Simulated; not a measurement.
**Single-point calculation, with input and output: GeI$_{2}$ (charge −1)**

GeI$_{2}$, charge −1, multiplicity 2, computed with UKS LC-wPBE with omega 0.3 1/bohr/def2-TZVP.

The geometry comes from this level: PBE-D4/def2-TZVP.

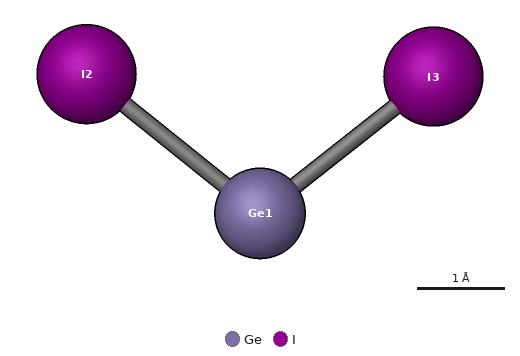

*The structure as given in the input (ball-and-stick view, seen on its broad side; atoms are numbered from 1 in the order of the input). Sticks mark near contacts.*

Input:
```yaml
crystal:
  periodic: [false, false, false]
  atoms:
    - {symbol: Ge, position_ang: [0.005904, -0.006970, -1.074759]}
    - {symbol: I, position_ang: [2.009442, -0.019768, 0.548684]}
    - {symbol: I, position_ang: [-2.015346, 0.026738, 0.526085]}
basis:
  gaussian: {orbitals: def2-TZVP, initial_orbitals: start.molden}
total_charge: -1
magnetization: {spin_polarized: true, initial_magnetization: 1}
hamiltonian: {xc: {name: LC-wPBE, parameters: {omega: 0.3/bohr}}}
scf: {omitted_lower_state_checks: [starts]}
output: {orbitals: {seedname: orbitals}}
```

Run as:
```bash
dft run in.yaml --threads 4 --pin off --events-out ev --progress --plain --max-ram 3916MiB
```

Output:
```
Functional definition: LC-wPBE
  name "LC-wPBE"
  cite "Vydrov & Scuseria, J. Chem. Phys. 125, 234109 (2006) doi:10.1063/1.2409292"
  cite "Heyd & Scuseria, J. Chem. Phys. 120, 7274 (2004) doi:10.1063/1.1668634"
  cite "Ernzerhof & Perdew, J. Chem. Phys. 109, 3313 (1998) doi:10.1063/1.476928"
  cite "Perdew, Burke & Ernzerhof, Phys. Rev. Lett. 77, 3865 (1996) doi:10.1103/PhysRevLett.77.3865"
  parent pbe
  parameter omega = 0.4/bohr
  exchange = pbe_x_sr(omega) + exact_x_lr(omega)
  correlation = pbe_c
  with omega = 0.3/bohr from the input
these checks for a lower state are left out or cut short: starts
1092 factors; their error is unknown
205 factors; integrals over basis functions are off by at most 8.6e-5 eV
mean field evaluation 1: about -72717.0053 eV, gradient 9.7e0 eV
mean field evaluation 2: about -72717.1621 eV, gradient 2.3e-1 eV
mean field evaluation 4: about -72717.1440 eV, gradient 6.0e-2 eV
mean field evaluation 8: about -72717.1440 eV, gradient 1.9e-5 eV
mean field -72717.14396577 eV, -2672.3057512915 hartree, gradient 1.9e-5 eV, S^2 0.756276; 0 other end points of the search recorded, 0 dependent functions left out
reference -72717.14396578 eV, -2672.3057512918 hartree; 42, 41 occupied and 106, 107 virtual orbitals, 1092 factors
Total energy: -72717.14396578 eV, -2672.3057512918 hartree
Checks for a lower state left out: starts
```

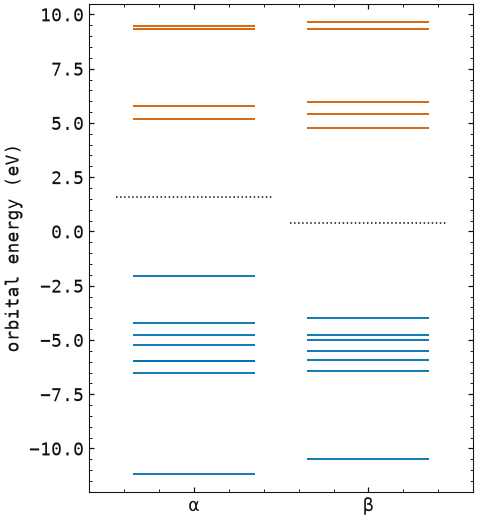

*Orbital energies near the frontier for α and β spins; the dotted line parts filled from empty levels, and levels within 0.02 eV of each other stand side by side.*

α: highest filled −2.05 eV, lowest empty 5.19 eV, 7.24 eV apart; β: highest filled −3.98 eV, lowest empty 4.79 eV, 8.77 eV apart.

Key numbers:

| quantity | value |
| --- | --- |
| outcome | converged |
| total energy | −72717.1440 eV |
| ⟨S²⟩ | 0.756 |
| SCF solution under orbital rotations | stable |
| HOMO (either spin) | −2.05 eV |
| LUMO (either spin) | 4.79 eV |
| hardware | 4 threads of Arm Neoverse V2, 23 GiB of memory available, shared host |
| wall time | 2.3 s (CPU time 8.3 s) |
| peak memory | 0.32 GiB |
